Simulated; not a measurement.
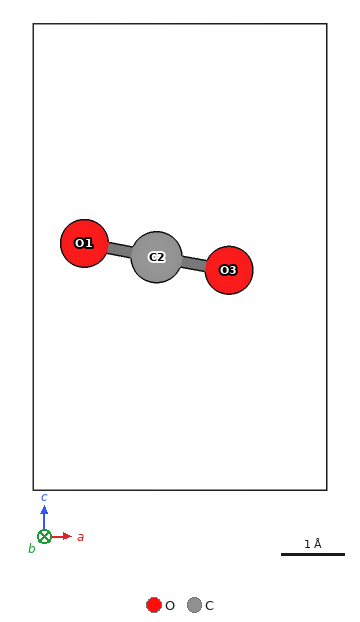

Figure 1. The structure (ball-and-stick view of the cell of the calculation, with the vacuum cut short, along the b axis; atoms are numbered from 1 in the order of the input). An atom can appear more than once, as a periodic image. Near neighbours in the periodic cell (some may lie outside the picture): O has 1 C at 1.17 Å; C has 2 O at 1.17 Å.

Single-point calculation of CO2

CO2 (molecule in a box, 3 atoms in the cell), computed with DFT PBE+D3(BJ), scalar-relativistic, plane waves, PAW, no spin polarisation.

The structure derives from an entry of the Crystallography Open Database. It belongs to a series of runs on one base structure; here: the molecular layer at its places in the relaxed adsorbed structure. Figures and captions count atoms from 1; the log counts them from 0 in places.

## Log
```
Engine: dft, aarch64-unknown-linux-gnu
Pseudopotentials: kind: paw
Pseudopotential: O, paw, valence charge 6, recommended cutoff 420 eV (normal), O.paw
Pseudopotential: C, paw, valence charge 4, recommended cutoff 420 eV (normal), C.paw
Functional definition: PBE
  parameter kappa = 0.804
  parameter beta = 0.06672455060314922
  exchange = pbe_x(kappa = kappa, mu = beta*pi^2/3)
  correlation = pbe_c(beta = beta)
Crystal: 3 atoms, lattice volume = 615.051 Å³
Basis set: ecut = 420 eV, 11943 PW (Γ), exchange–correlation on 80×80×360 points (8 copies of the dense FFT grid, shifted against one another)
Bands: 12, of which v1, the nominal top of the filled ones, is band 8 counted from 1 (7 counted from 0)
Symmetry: 1 space group operations
Space group: P1 (ITA 1), of the structure as read, at distance tolerance 8.5e-5 Å
k-points: 10 of 16 (time reversal used)
Non-local potential: O, projectors of the file, l = 0: 2, l = 1: 2, l = 2: 1
Non-local potential: C, projectors of the file, l = 0: 2, l = 1: 2, l = 2: 1
PAW form: soft (Blöchl's): semilocal exchange-correlation on the pseudo side does not see the compensation charge
PAW one-centre angular grid: O, 110 points (default); XC on 64 Gauss nodes
PAW one-centre angular grid: C, 110 points (default); XC on 64 Gauss nodes
Initial density: superposition of atomic densities (neutral atoms: chi_scale 0, normalization atom), corrected by the library's trained network
Initial wavefunctions: pseudopotential atomic-orbital guess
Functional: x = pbe(κ = 0.804, μ = 0.2195149727645171), c = pbe(β = 0.06672455060314922)
SCF iter   1: F=—  HF=-1384.897068 eV  |F-HF|=—  |Δ(HF+E_count)|=         —  Δρ=3.04e-3  dr2=6.69e-2  ethr=1.77e-3  p=-0.003 e·Å  D=-1.01e-3 V/Å  ΔV_dip=0.02 eV  dr2_dipole=3.09e-7  V_vac-E_F(+/−)=5.26/5.24 eV  ⟨swp⟩=5.9  Hψ=818  notcnv=0
efield: sawtooth ramp at fractional position 0.2022 (placed from the atoms, in the widest stretch of the axis that holds none; the zero of the levels goes with the place), width 0.0400; the density the first Hamiltonian is built on has a dipole p = -0.003 e·Å; the dipole correction subtracts the counter field D = -1.01e-3 V/Å, which shifts the + side's vacuum level by +0.02 eV against the − side's; the planar-averaged density in the ramp window peaks in size at 1.1e-7 e/Å³
preconditioner: auto → Resta (q_TF=auto, 1.485 Å⁻¹)  ε∞=1.2  [insulator: Δε(μ)=7.202 eV  Ē_g=11.324 eV  σ=0.100 eV  W_gap=1.00  n_scr=40 (ndim 8)  ℏωp=5.2 eV  f_vac=0.882  D(μ)=0.00/eV (n_scr^D=0)  ε∞_Penn≈1.2  vacuum switching on, ρ_ref=9.3e-3 e/Å³]
SCF iter   2: F=—  HF=-1384.887763 eV  |F-HF|=—  |Δ(HF+E_count)|=   9.31e-3  Δρ=2.31e-3  dr2=2.24e-2  ethr=4.18e-4  p=-0.003 e·Å  D=-8.00e-4 V/Å  ΔV_dip=0.02 eV  dr2_dipole=2.37e-7  V_vac-E_F(+/−)=5.19/5.18 eV  ⟨swp⟩=2.2  Hψ=322  notcnv=0
SCF iter   3: F=—  HF=-1384.882551 eV  |F-HF|=—  |Δ(HF+E_count)|=   5.21e-3  Δρ=6.03e-4  dr2=9.09e-4  ethr=1.40e-4  p=-0.002 e·Å  D=-7.14e-4 V/Å  ΔV_dip=0.02 eV  dr2_dipole=1.14e-7  V_vac-E_F(+/−)=5.23/5.21 eV  ⟨swp⟩=2.0  Hψ=206  notcnv=0
SCF iter   4: F=—  HF=-1384.883152 eV  |F-HF|=—  |Δ(HF+E_count)|=   6.01e-4  Δρ=1.06e-4  dr2=4.20e-5  ethr=5.68e-6  p=-0.002 e·Å  D=-5.02e-4 V/Å  ΔV_dip=0.01 eV  dr2_dipole=1.54e-8  V_vac-E_F(+/−)=5.22/5.21 eV  ⟨swp⟩=2.6  Hψ=217  notcnv=0
SCF iter   5: F=—  HF=-1384.883252 eV  |F-HF|=—  |Δ(HF+E_count)|=   1.00e-4  Δρ=1.00e-4  dr2=5.88e-5  ethr=2.62e-7  p=-0.002 e·Å  D=-5.46e-4 V/Å  ΔV_dip=0.01 eV  dr2_dipole=7.20e-8  V_vac-E_F(+/−)=5.22/5.20 eV  ⟨swp⟩=2.0  Hψ=200  notcnv=0
SCF iter   6: F=—  HF=-1384.883242 eV  |F-HF|=—  |Δ(HF+E_count)|=   1.01e-5  Δρ=9.79e-6  dr2=2.03e-7  ethr=2.62e-7  p=-0.002 e·Å  D=-5.00e-4 V/Å  ΔV_dip=0.01 eV  dr2_dipole=1.99e-11  V_vac-E_F(+/−)=5.22/5.20 eV  ⟨swp⟩=2.7  Hψ=206  notcnv=0
SCF iter   7: F=-1384.883243 eV  HF=-1384.883243 eV  |F-HF|=1.54e-9  |Δ(HF+E_count)|=   8.06e-7  Δρ=1.68e-6  dr2=6.92e-9  ethr=6.25e-10  p=-0.002 e·Å  D=-4.99e-4 V/Å  ΔV_dip=0.01 eV  dr2_dipole=1.80e-14  V_vac-E_F(+/−)=5.22/5.20 eV  ⟨swp⟩=10.6  Hψ=741  notcnv=0
SCF 1 converged in 7 iterations: F = -1384.883243 eV  dr2 = 6.92e-9
  greatest PAW one-centre occupation: 0.885 electrons in one spin orbital (limit 2), on the O atom at site 0 (counted from 0), in its partial waves of l = 0
SCF converged after 7 iterations
Free energy (F): -1384.883243 eV
Harris-Foulkes:  -1384.883243 eV  (|F-HF|=1.54e-9)
Internal energy: -1384.883243 eV  (E = F + TS)
E sigma→0 (E₀):  -1384.883243 eV
Fermi energy:    -4.752266 eV
Dipole field:    D = -0.000499 V/Å  (p = -0.001695 e·Å, saw-weighted, corrected)
Work function:   Φ+ = 5.2153 eV   Φ− = 5.2031 eV
Levels:          The Fermi level and band energies are counted from a zero that moves with the ramp; work functions are not
--- Per-component energies (eV) ---
  E_band       = -244.084418
  E_kinetic    = 434.383649
  E_local      = -4795.461259  (includes V_loc(G=0)·N_el)
  E_nonlocal   = 124.833963
  E_hartree    = 2156.160559
  E_xc         = -191.217073
  E_vxc        = -241.644236  (∫ρ·V_xc dr)
  E_paw        = -415.639314  (= ΣΔE_a)
  E_vpaw       = -78.520769  (= ΣTr[D̂ρ^β])
  E_aug_tail   = 0.004887  (compensation charges beyond the density's cutoff)
  E_efield     = 0.000000  (sawtooth field / dipole correction)
  E_vefield    = -0.000011  (∫n·V_field dr)
  E_ewald      = 1302.096992
  E_disp       = -0.045647  (pairwise vdW)
  E_smearing   = -0.000000  (= −TS)
  E_closure    = -0.000000  (closes the sum)
  Σ components = -1384.883243   (vs F -1384.883243, Δ=0.00e0)
--- Forces (eV/Å), atoms counted from 1 ---
  atom   1  O     -0.05626275    -0.03336118    -0.02363687
  atom   2  C      0.26911933     0.16920371     0.02685621
  atom   3  O     -0.21283115    -0.13582937    -0.00321800
  max |Σ_I F_I| component: 2.54e-5 eV/Å
--- Band table (eV; the first three rows and the last of 10) ---
  k-point 0: bands = ["-28.4580", "-27.4555", "-13.2844", "-12.0386", "-11.9714", "-11.9358", "-8.5000", "-8.4068", "-1.1885", "0.1018", "0.2970", "0.3299"]
  k-point 1: bands = ["-28.4556", "-27.4584", "-13.2446", "-12.0346", "-12.0237", "-11.9614", "-8.4676", "-8.4098", "-0.7122", "0.1153", "0.1908", "0.7413"]
  k-point 2: bands = ["-28.4531", "-27.4614", "-13.1997", "-12.1144", "-12.0221", "-11.9604", "-8.4646", "-8.3850", "0.0462", "0.1413", "0.3053", "1.2736"]
  k-point 9: bands = ["-28.4541", "-27.4599", "-13.2294", "-12.0981", "-12.0245", "-11.9437", "-8.4597", "-8.3816", "0.0581", "0.1476", "0.3197", "1.2249"]
```

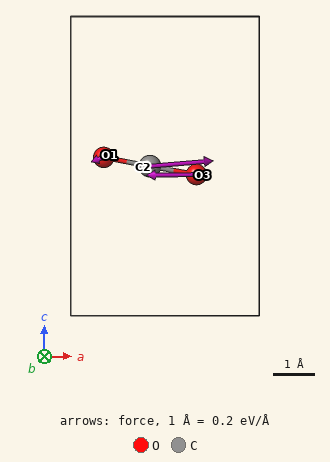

Figure 2. Forces on the atoms as pink arrows (ball-and-stick view of the cell of the calculation, with the vacuum cut short, along the b axis; atoms are numbered from 1 in the order of the input). The largest act on C2 (0.32 eV/Å); O3 (0.25 eV/Å). The geometry is not a stationary point of this energy.

This output came from the following input.

## Input
```yaml
crystal:
  lattice:
    - [5.3951895498, 0.0, 0.0]
    - [-2.6975947749, 4.6723712083, 0.0]
    - [0.0, 0.0, 24.398726996]
  atoms:
    - { symbol: O, position: [0.1743987924, 0.0688460232, 0.7309840263] }
    - { symbol: C, position: [0.4201446221, 0.1995965425, 0.7219743298] }
    - { symbol: O, position: [0.6671471627, 0.3310230366, 0.7134497513] }
basis:
  ecutwfc: 420
kpoints:
  mp_grid: { grid: [4, 4, 1] }
hamiltonian:
  xc: pbe
  dispersion: d3bj
scf:
  occupations: { method: gaussian, width: 0.1 }
output:
  forces: true
  eigenvalues: true
  write_density: true
  volumetric_format: npy
efield:
  axis: 3
  dipole_correction: true
  ramp_width: 0.04
```

Run as:
```bash
dft run input.yaml --threads 4 --pin off --max-ram 10240MiB --backend cpu --events-out ev --progress --plain --runs-dir out
```

## Results in brief

```json
{"quantity": "outcome", "value": "converged"}
{"quantity": "electrons treated", "value": "16"}
{"quantity": "free energy", "value": "−1384.8832 eV"}
{"quantity": "Fermi energy", "value": "−4.752 eV"}
{"quantity": "gap on the k-point mesh", "value": "7.13 eV"}
{"quantity": "largest force (length of the vector)", "value": "0.319 eV/Å"}
{"quantity": "hardware", "value": "4 threads of Arm Neoverse V1, 24 GiB of memory available, shared host"}
{"quantity": "wall time", "value": "2.5 s (CPU time 9.4 s)"}
{"quantity": "peak memory", "value": "0.72 GiB"}
```
